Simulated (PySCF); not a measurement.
# BrF at other levels of theory

What do other methods print for BrF?

Program: PySCF 2.14.0. Level of theory: method and basis as typed in the scripts. These are calculated values, not measurements.

6 further runs of the same task are left out: 6 that didn't finish.

### Step 1. Starting geometry

BrF: 2 atoms, charge 0, spin multiplicity 1.

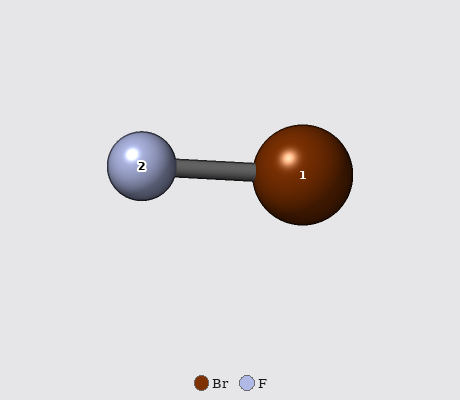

Start geometry, drawn with bromine brown, fluorine light blue; atoms are numbered from 1 in the order of the file.

### Step 2. The run that the others are compared with

input.py

```python
from pyscf import gto, scf, mp

mol = gto.M(
    atom='Br 0 0 0; F 0 0 1.73',
    basis='x2c-svpall',
    charge=0,
    spin=0,
    verbose=4,
)
mf = scf.RHF(mol)
mf = mf.sfx2c1e()
mf.kernel()
mp.MP2(mf, frozen=10).kernel()
mf.dip_moment()
print('orbital energies (hartree):', mf.mo_energy[..., max(0, mol.nelec[1]-3):mol.nelec[0]+3].round(4))
```

Started as:

```bash
> OMP_NUM_THREADS=1 python input.py
```

Standard output:

```text
PySCF version 2.14.0

[INPUT] verbose = 4
[INPUT] num. atoms = 2
[INPUT] num. electrons = 44
[INPUT] charge = 0
[INPUT] spin (= nelec alpha-beta = 2S) = 0
[INPUT] symmetry False subgroup None
[INPUT] Mole.unit = angstrom
[INPUT] Symbol           X                Y                Z      unit          X                Y                Z       unit  Magmom
[INPUT]  1 Br     0.000000000000   0.000000000000   0.000000000000 AA    0.000000000000   0.000000000000   0.000000000000 Bohr   0.0
[INPUT]  2 F      0.000000000000   0.000000000000   1.730000000000 AA    0.000000000000   0.000000000000   3.269226195498 Bohr   0.0

nuclear repulsion = 96.353075976763
number of shells = 6
number of NR pGTOs = 98
number of NR cGTOs = 46
basis = x2c-svpall
ecp = {}

******** <class 'pyscf.x2c.sfx2c1e.sfX2C1eRHF'> ********
method = sfX2C1eRHF
initial guess = minao
damping factor = 0
level_shift factor = 0
DIIS = <class 'pyscf.scf.diis.CDIIS'>
diis_start_cycle = 1
diis_space = 8
diis_damp = 0
SCF conv_tol = 1e-09
SCF conv_tol_grad = None
SCF max_cycles = 50
direct_scf = True
direct_scf_tol = 1e-13

******** <class 'pyscf.x2c.sfx2c1e.SpinFreeX2CHelper'> ********
approx = 1e
xuncontract = 1
Set gradient conv threshold to 3.16228e-05
Initial guess from minao.
init E= -2703.31629295346
  HOMO = -0.360750203731543  LUMO = -0.140133243881179  gap/eV = 6.00329
cycle= 1 E= -2703.32549075519  delta_E= -0.0092  |g|= 0.362  |ddm|= 1.64
  HOMO = -0.467671372898129  LUMO = 0.0370000524053276  gap/eV = 13.73281
cycle= 2 E= -2703.3444005943  delta_E= -0.0189  |g|= 0.202  |ddm|= 0.402
  HOMO = -0.450725862623399  LUMO = 0.046845235282222  gap/eV = 13.53960
cycle= 3 E= -2703.35036025633  delta_E= -0.00596  |g|= 0.0352  |ddm|= 0.138
  HOMO = -0.447070823554217  LUMO = 0.0551080417229985  gap/eV = 13.66498
cycle= 4 E= -2703.35060372893  delta_E= -0.000243  |g|= 0.00713  |ddm|= 0.0261
  HOMO = -0.447877258756577  LUMO = 0.054786235149566  gap/eV = 13.67817
cycle= 5 E= -2703.35061950642  delta_E= -1.58e-05  |g|= 0.00191  |ddm|= 0.00791
  HOMO = -0.447827391760376  LUMO = 0.0549309359486867  gap/eV = 13.68075
cycle= 6 E= -2703.35062022043  delta_E= -7.14e-07  |g|= 0.000498  |ddm|= 0.00168
  HOMO = -0.447833071175193  LUMO = 0.0548872831716931  gap/eV = 13.67972
cycle= 7 E= -2703.35062030989  delta_E= -8.95e-08  |g|= 0.000131  |ddm|= 0.000611
  HOMO = -0.447813668244599  LUMO = 0.0549002257179407  gap/eV = 13.67954
cycle= 8 E= -2703.35062031814  delta_E= -8.25e-09  |g|= 3.51e-05  |ddm|= 0.000195
  HOMO = -0.447812121475225  LUMO = 0.0548994619765519  gap/eV = 13.67948
cycle= 9 E= -2703.35062031897  delta_E= -8.32e-10  |g|= 5.5e-06  |ddm|= 7.5e-05
  HOMO = -0.447811600669862  LUMO = 0.0548998077402452  gap/eV = 13.67947
Extra cycle  E= -2703.35062031898  delta_E= -1.27e-11  |g|= 2.16e-06  |ddm|= 8.06e-06
converged SCF energy = -2703.35062031898

******** <class 'pyscf.mp.mp2.RMP2'> ********
nocc = 12, nmo = 36
frozen orbitals 10
E(RMP2) = -2703.77239125063  E_corr = -0.421770931644259
E(SCS-RMP2) = -2703.74887009291  E_corr = -0.398249773922529
E_corr(same-spin) = -0.124471550827595
E_corr(oppo-spin) = -0.297299380816664
Dipole moment(X, Y, Z, Debye): -0.00000, -0.00000, -1.98151
orbital energies (hartree): [-0.6632 -0.4478 -0.4478  0.0549  0.4641  0.6998]
```

Wall time 0.97 s (1 thread of Arm Neoverse V2, shared host); peak memory 0.13 GiB.

Base result: E(SCF) = -2703.350620 Eh, 9 cycles, E(MP2) − E(SCF) = -0.42177 Eh, μ = 1.98 D (of the SCF density).

The bond length is a typed value, not an optimised one.

### Step 3. TDA

Edit 1 changes step after the SCF: mp2 → tda; number of roots: none → 6.

Edit input.py of step 2 so:

```diff
@@ -1,2 +1,2 @@
-from pyscf import gto, scf, mp
+from pyscf import gto, scf, tdscf
 
@@ -12,3 +12,6 @@
 mf.kernel()
-mp.MP2(mf, frozen=10).kernel()
+td = tdscf.TDA(mf)
+td.nstates = 6
+td.kernel()
+td.analyze()
 mf.dip_moment()
```

Started as:

```bash
> OMP_NUM_THREADS=1 python input.py
```

Standard output:

```text
[... 40 set-up lines left out, the same as in an earlier log ...]
init E= -2703.31629295346
  HOMO = -0.360750203731543  LUMO = -0.140133243881179  gap/eV = 6.00329
cycle= 1 E= -2703.32549075519  delta_E= -0.0092  |g|= 0.362  |ddm|= 1.64
  HOMO = -0.467671372898129  LUMO = 0.0370000524053276  gap/eV = 13.73281
cycle= 2 E= -2703.3444005943  delta_E= -0.0189  |g|= 0.202  |ddm|= 0.402
  HOMO = -0.450725862623399  LUMO = 0.046845235282222  gap/eV = 13.53960
cycle= 3 E= -2703.35036025633  delta_E= -0.00596  |g|= 0.0352  |ddm|= 0.138
  HOMO = -0.447070823554217  LUMO = 0.0551080417229985  gap/eV = 13.66498
cycle= 4 E= -2703.35060372893  delta_E= -0.000243  |g|= 0.00713  |ddm|= 0.0261
  HOMO = -0.447877258756577  LUMO = 0.054786235149566  gap/eV = 13.67817
cycle= 5 E= -2703.35061950642  delta_E= -1.58e-05  |g|= 0.00191  |ddm|= 0.00791
  HOMO = -0.447827391760376  LUMO = 0.0549309359486867  gap/eV = 13.68075
cycle= 6 E= -2703.35062022043  delta_E= -7.14e-07  |g|= 0.000498  |ddm|= 0.00168
  HOMO = -0.447833071175193  LUMO = 0.0548872831716931  gap/eV = 13.67972
cycle= 7 E= -2703.35062030989  delta_E= -8.95e-08  |g|= 0.000131  |ddm|= 0.000611
  HOMO = -0.447813668244599  LUMO = 0.0549002257179407  gap/eV = 13.67954
cycle= 8 E= -2703.35062031814  delta_E= -8.25e-09  |g|= 3.51e-05  |ddm|= 0.000195
  HOMO = -0.447812121475225  LUMO = 0.0548994619765519  gap/eV = 13.67948
cycle= 9 E= -2703.35062031897  delta_E= -8.32e-10  |g|= 5.5e-06  |ddm|= 7.5e-05
  HOMO = -0.447811600669862  LUMO = 0.0548998077402452  gap/eV = 13.67947
Extra cycle  E= -2703.35062031898  delta_E= -1.27e-11  |g|= 2.16e-06  |ddm|= 8.06e-06
converged SCF energy = -2703.35062031898

******** <class 'pyscf.tdscf.rhf.TDA'> for <class 'pyscf.x2c.sfx2c1e.sfX2C1eRHF'> ********
nstates = 6 singlet
deg_eia_thresh = 1.000e-03
wfnsym = None
conv_tol = 1e-05
eigh lindep = 1e-12
eigh level_shift = 0
eigh max_cycle = 100

Excitation energies (eV)
[ 4.30756204  4.30756204  9.443808    9.443808   12.49723195 16.23402181]

** Singlet excitation energies and oscillator strengths **
Excited State   1:      4.30756 eV    287.83 nm  f=0.0019
      22 -> 23       -0.69547
Excited State   2:      4.30756 eV    287.83 nm  f=0.0019
      21 -> 23       -0.69547
Excited State   3:      9.44381 eV    131.29 nm  f=0.0067
      19 -> 23       -0.68583
Excited State   4:      9.44381 eV    131.29 nm  f=0.0067
      18 -> 23        0.68583
Excited State   5:     12.49723 eV     99.21 nm  f=0.8754
      20 -> 23        0.68191
Excited State   6:     16.23402 eV     76.37 nm  f=0.3912
      22 -> 24       -0.70075

** Transition electric dipole moments (AU) **
state          X           Y           Z        Dip. S.      Osc.
  1        -0.0676     -0.1140      0.0000      0.0176      0.0019
  2        -0.1140      0.0676      0.0000      0.0176      0.0019
  3        -0.0210     -0.1686      0.0000      0.0289      0.0067
  4         0.1686     -0.0210     -0.0000      0.0289      0.0067
  5         0.0000     -0.0000      1.6909      2.8592      0.8754
  6         0.6522      0.7471      0.0000      0.9835      0.3912

** Transition velocity dipole moments (imaginary part, AU) **
state          X           Y           Z        Dip. S.      Osc.
  1         0.0464      0.0783     -0.0000      0.0083      0.0349
  2         0.0783     -0.0464     -0.0000      0.0083      0.0349
  3        -0.0086     -0.0689      0.0000      0.0048      0.0093
  4         0.0689     -0.0086     -0.0000      0.0048      0.0093
  5         0.0000     -0.0000      0.5402      0.2919      0.4237
  6         0.3363      0.3852      0.0000      0.2615      0.2922

** Transition magnetic dipole moments (imaginary part, AU) **
state          X           Y           Z
  1         0.8104     -0.4805      0.0000
  2        -0.4805     -0.8104     -0.0000
  3         0.4073     -0.0508      0.0000
  4         0.0508      0.4073      0.0000
  5         0.0000     -0.0000     -0.0000
  6        -0.5182      0.4523     -0.0000
Dipole moment(X, Y, Z, Debye): -0.00000, -0.00000, -1.98151
orbital energies (hartree): [-0.6632 -0.4478 -0.4478  0.0549  0.4641  0.6998]
```

It took 1.4 s on 1 thread of Arm Neoverse V2, shared host.

Outcome: E(SCF) = -2703.350620 Eh (no change), 9 cycles, μ = 1.98 D, excitations 4.31, 4.31, 9.44, 9.44, 12.50 eV.

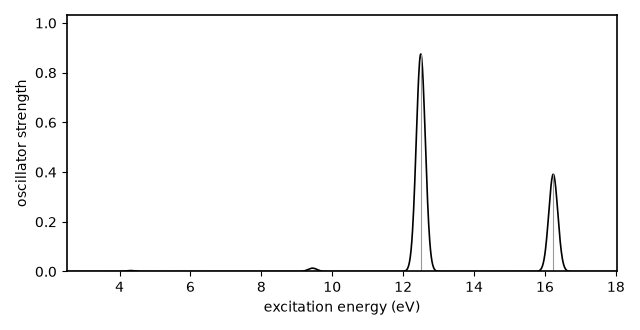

The absorption lines that the run found. Lines are broadened to a width of 0.30 eV (Gaussian).

### Step 4. MP2

Edit 2 changes frozen orbitals: 10 → none.

Edit input.py of step 2 so:

```diff
@@ -12,3 +12,3 @@
 mf.kernel()
-mp.MP2(mf, frozen=10).kernel()
+mp.MP2(mf).kernel()
 mf.dip_moment()
```

Started as:

```bash
> OMP_NUM_THREADS=1 python input.py
```

Standard output:

```text
[... 40 set-up lines left out, the same as in an earlier log ...]
init E= -2703.31629295346
  HOMO = -0.360750203731543  LUMO = -0.140133243881179  gap/eV = 6.00329
cycle= 1 E= -2703.32549075519  delta_E= -0.0092  |g|= 0.362  |ddm|= 1.64
  HOMO = -0.467671372898129  LUMO = 0.0370000524053276  gap/eV = 13.73281
cycle= 2 E= -2703.3444005943  delta_E= -0.0189  |g|= 0.202  |ddm|= 0.402
  HOMO = -0.450725862623399  LUMO = 0.046845235282222  gap/eV = 13.53960
cycle= 3 E= -2703.35036025633  delta_E= -0.00596  |g|= 0.0352  |ddm|= 0.138
  HOMO = -0.447070823554217  LUMO = 0.0551080417229985  gap/eV = 13.66498
cycle= 4 E= -2703.35060372893  delta_E= -0.000243  |g|= 0.00713  |ddm|= 0.0261
  HOMO = -0.447877258756577  LUMO = 0.054786235149566  gap/eV = 13.67817
cycle= 5 E= -2703.35061950642  delta_E= -1.58e-05  |g|= 0.00191  |ddm|= 0.00791
  HOMO = -0.447827391760376  LUMO = 0.0549309359486867  gap/eV = 13.68075
cycle= 6 E= -2703.35062022043  delta_E= -7.14e-07  |g|= 0.000498  |ddm|= 0.00168
  HOMO = -0.447833071175193  LUMO = 0.0548872831716931  gap/eV = 13.67972
cycle= 7 E= -2703.35062030989  delta_E= -8.95e-08  |g|= 0.000131  |ddm|= 0.000611
  HOMO = -0.447813668244599  LUMO = 0.0549002257179407  gap/eV = 13.67954
cycle= 8 E= -2703.35062031814  delta_E= -8.25e-09  |g|= 3.51e-05  |ddm|= 0.000195
  HOMO = -0.447812121475225  LUMO = 0.0548994619765519  gap/eV = 13.67948
cycle= 9 E= -2703.35062031897  delta_E= -8.32e-10  |g|= 5.5e-06  |ddm|= 7.5e-05
  HOMO = -0.447811600669862  LUMO = 0.0548998077402452  gap/eV = 13.67947
Extra cycle  E= -2703.35062031898  delta_E= -1.27e-11  |g|= 2.16e-06  |ddm|= 8.06e-06
converged SCF energy = -2703.35062031898

******** <class 'pyscf.mp.mp2.RMP2'> ********
nocc = 22, nmo = 46
E(RMP2) = -2703.80957628322  E_corr = -0.458955964231723
E(SCS-RMP2) = -2703.78257075475  E_corr = -0.431950435764721
E_corr(same-spin) = -0.137073139976937
E_corr(oppo-spin) = -0.321882824254785
Dipole moment(X, Y, Z, Debye): -0.00000, -0.00000, -1.98151
orbital energies (hartree): [-0.6632 -0.4478 -0.4478  0.0549  0.4641  0.6998]
```

Wall time 0.93 s (1 thread of Arm Neoverse V2, shared host).

This run: E(SCF) = -2703.350620 Eh (no change), 9 cycles, E(MP2) − E(SCF) = -0.45896 Eh, μ = 1.98 D (of the SCF density).

### Step 5. 0.5*hf+0.5*b88,lyp (RKS)

Edit 3 changes functional: none (Hartree–Fock) → 0.5*hf+0.5*b88,lyp; SCF type: RHF → RKS; step after the SCF: mp2 → analyze.

input.py

```python
from pyscf import gto, dft

mol = gto.M(
    atom='Br 0 0 0; F 0 0 1.73',
    basis='x2c-svpall',
    charge=0,
    spin=0,
    verbose=4,
)
mf = dft.RKS(mol, xc='0.5*hf+0.5*b88,lyp')
mf = mf.sfx2c1e()
mf.kernel()
mf.analyze()
print('orbital energies (hartree):', mf.mo_energy[..., max(0, mol.nelec[1]-3):mol.nelec[0]+3].round(4))
```

Started as:

```bash
> OMP_NUM_THREADS=1 python input.py
```

Standard output:

```text
[... 20 set-up lines left out, the same as in an earlier log ...]
******** <class 'pyscf.x2c.sfx2c1e.sfX2C1eRKS'> ********
method = sfX2C1eRKS
[... 12 set-up lines left out, the same as in an earlier log ...]
XC library pyscf.dft.libxc version 7.0.0
    S. Lehtola, C. Steigemann, M. J.T. Oliveira, and M. A.L. Marques.,  SoftwareX 7, 1–5 (2018)
XC functionals = 0.5*hf+0.5*b88,lyp
    A. D. Becke.,  Phys. Rev. A 38, 3098 (1988)
    C. Lee, W. Yang, and R. G. Parr.,  Phys. Rev. B 37, 785 (1988)
    B. Miehlich, A. Savin, H. Stoll, and H. Preuss.,  Chem. Phys. Lett. 157, 200 (1989)
radial grids:
    Treutler-Ahlrichs [JCP 102, 346 (1995); DOI:10.1063/1.469408] (M4) radial grids
[... 1 set-up line left out, the same as in an earlier log ...]
becke partition: Becke, JCP 88, 2547 (1988); DOI:10.1063/1.454033
pruning grids: <function nwchem_prune>
grids dens level: 3
symmetrized grids: False
atomic radii adjust function: <function treutler_atomic_radii_adjust>
small_rho_cutoff = 0
[... 6 set-up lines left out, the same as in an earlier log ...]
tot grids = 34688
init E= -2705.56649023812
  HOMO = -0.335824046393102  LUMO = -0.162859284283198  gap/eV = 4.70661
cycle= 1 E= -2705.49356327304  delta_E= 0.0729  |g|= 0.432  |ddm|= 1.66
  HOMO = -0.361604885520726  LUMO = -0.0553583465761931  gap/eV = 8.33339
cycle= 2 E= -2705.47872456919  delta_E= 0.0148  |g|= 0.533  |ddm|= 0.626
  HOMO = -0.368504388407949  LUMO = -0.0646057749549542  gap/eV = 8.26950
cycle= 3 E= -2705.52499390447  delta_E= -0.0463  |g|= 0.041  |ddm|= 0.351
  HOMO = -0.364571318633571  LUMO = -0.0570818535455597  gap/eV = 8.36721
cycle= 4 E= -2705.52528810571  delta_E= -0.000294  |g|= 0.00941  |ddm|= 0.0336
  HOMO = -0.365509244104795  LUMO = -0.0576028607907433  gap/eV = 8.37856
cycle= 5 E= -2705.52530243235  delta_E= -1.43e-05  |g|= 0.00217  |ddm|= 0.00698
  HOMO = -0.365441877417552  LUMO = -0.0574636840170286  gap/eV = 8.38051
cycle= 6 E= -2705.5253029139  delta_E= -4.82e-07  |g|= 0.000348  |ddm|= 0.00147
  HOMO = -0.365417432585026  LUMO = -0.057462466085894  gap/eV = 8.37988
cycle= 7 E= -2705.52530293931  delta_E= -2.54e-08  |g|= 9.4e-05  |ddm|= 0.000353
  HOMO = -0.365413518307671  LUMO = -0.0574622285011035  gap/eV = 8.37978
cycle= 8 E= -2705.5253029417  delta_E= -2.39e-09  |g|= 1.18e-05  |ddm|= 9.46e-05
  HOMO = -0.365415996292997  LUMO = -0.0574647287756571  gap/eV = 8.37978
cycle= 9 E= -2705.52530294174  delta_E= -4.46e-11  |g|= 3.66e-06  |ddm|= 1.6e-05
  HOMO = -0.365415006085641  LUMO = -0.0574640249444771  gap/eV = 8.37977
Extra cycle  E= -2705.52530294175  delta_E= -1.82e-12  |g|= 4.12e-06  |ddm|= 6.38e-06
converged SCF energy = -2705.52530294175
**** SCF Summaries ****
Total Energy =                       -2705.525302941746759
Nuclear Repulsion Energy =              96.353075976763023
One-electron Energy =                -3952.918395451145898
Two-electron Energy =                 1151.040016532636173
Two-electron Coulomb Energy =         1254.416432736975139
DFT Exchange-Correlation Energy =     -103.376416204338966
HOMO-LUMO gap [eV] =                     8.379773023069957
**** MO energy ****
MO #1   energy= -493.58534839277   occ= 2
MO #2   energy= -65.4178565163623  occ= 2
MO #3   energy= -57.6414204403173  occ= 2
MO #4   energy= -57.6358079678273  occ= 2
MO #5   energy= -57.6358079678204  occ= 2
MO #6   energy= -25.3539785967642  occ= 2
MO #7   energy= -9.51253596637875  occ= 2
MO #8   energy= -7.02329389456432  occ= 2
MO #9   energy= -7.00181709062213  occ= 2
MO #10  energy= -7.00181709061605  occ= 2
MO #11  energy= -2.86809214215243  occ= 2
MO #12  energy= -2.86075990664857  occ= 2
MO #13  energy= -2.86075990663742  occ= 2
MO #14  energy= -2.84145829892043  occ= 2
MO #15  energy= -2.8414580573405   occ= 2
MO #16  energy= -1.34872662795121  occ= 2
MO #17  energy= -0.911410640947392 occ= 2
MO #18  energy= -0.570978796039624 occ= 2
MO #19  energy= -0.554324331541538 occ= 2
MO #20  energy= -0.554324331521625 occ= 2
MO #21  energy= -0.365415006096409 occ= 2
MO #22  energy= -0.365415006085641 occ= 2
MO #23  energy= -0.0574640249444771 occ= 0
MO #24  energy= 0.347516124257276  occ= 0
MO #25  energy= 0.57000800800444   occ= 0
MO #26  energy= 0.570008008019069  occ= 0
MO #27  energy= 0.572769513860498  occ= 0
MO #28  energy= 0.572769582598666  occ= 0
MO #29  energy= 0.607323375175278  occ= 0
MO #30  energy= 0.67290841027543   occ= 0
MO #31  energy= 0.672908410284301  occ= 0
MO #32  energy= 0.804578373366079  occ= 0
MO #33  energy= 1.28284489188808   occ= 0
MO #34  energy= 1.31849820956205   occ= 0
MO #35  energy= 1.31849820957577   occ= 0
MO #36  energy= 1.7664907082523    occ= 0
MO #37  energy= 3.14641012032344   occ= 0
MO #38  energy= 3.14641012033503   occ= 0
MO #39  energy= 3.1857789569156    occ= 0
MO #40  energy= 3.18578075059454   occ= 0
MO #41  energy= 3.41813741987232   occ= 0
MO #42  energy= 3.53548699805376   occ= 0
MO #43  energy= 3.53548747148287   occ= 0
MO #44  energy= 3.64357653784602   occ= 0
MO #45  energy= 3.64357653784958   occ= 0
MO #46  energy= 3.7359146382086    occ= 0
 ** Mulliken pop on meta-lowdin orthogonal AOs  **
 ** Mulliken pop  **
pop of  0 Br 1s           2.00000
pop of  0 Br 2s           2.00000
pop of  0 Br 3s           1.99704
pop of  0 Br 4s           1.95318
pop of  0 Br 5s           0.00493
pop of  0 Br 2px          2.00000
pop of  0 Br 2py          2.00000
pop of  0 Br 2pz          2.00000
pop of  0 Br 3px          1.99999
pop of  0 Br 3py          1.99999
pop of  0 Br 3pz          1.99986
pop of  0 Br 4px          1.99843
pop of  0 Br 4py          1.99843
pop of  0 Br 4pz          0.65770
pop of  0 Br 5px          0.00095
pop of  0 Br 5py          0.00095
pop of  0 Br 5pz          0.00949
pop of  0 Br 3dxy         1.99994
pop of  0 Br 3dyz         1.99991
pop of  0 Br 3dz^2        1.99987
pop of  0 Br 3dxz         1.99991
pop of  0 Br 3dx2-y2      1.99994
pop of  0 Br 4dxy         0.00005
pop of  0 Br 4dyz         0.00559
pop of  0 Br 4dz^2        0.00647
pop of  0 Br 4dxz         0.00559
pop of  0 Br 4dx2-y2      0.00005
pop of  0 Br 5dxy         0.00001
pop of  0 Br 5dyz         0.00009
pop of  0 Br 5dz^2        0.00040
pop of  0 Br 5dxz         0.00009
pop of  0 Br 5dx2-y2      0.00001
pop of  1 F 1s            1.99998
pop of  1 F 2s            1.92102
pop of  1 F 3s            0.00172
pop of  1 F 2px           1.99363
pop of  1 F 2py           1.99363
pop of  1 F 2pz           1.44573
pop of  1 F 3px           0.00063
pop of  1 F 3py           0.00063
pop of  1 F 3pz           0.00035
pop of  1 F 3dxy          0.00000
pop of  1 F 3dyz          0.00078
pop of  1 F 3dz^2         0.00227
pop of  1 F 3dxz          0.00078
pop of  1 F 3dx2-y2       0.00000
 ** Mulliken atomic charges  **
charge of    0Br =      0.36115
charge of    1F =     -0.36115
Dipole moment(X, Y, Z, Debye): -0.00000, -0.00000, -1.71971
orbital energies (hartree): [-0.5543 -0.3654 -0.3654 -0.0575  0.3475  0.57  ]
```

It took 1.9 s on 1 thread of Arm Neoverse V2, shared host; peak memory 0.18 GiB.

Result: E(SCF) = -2705.525303 Eh, 9 cycles, μ = 1.72 D.

[end of part 1 of 2]
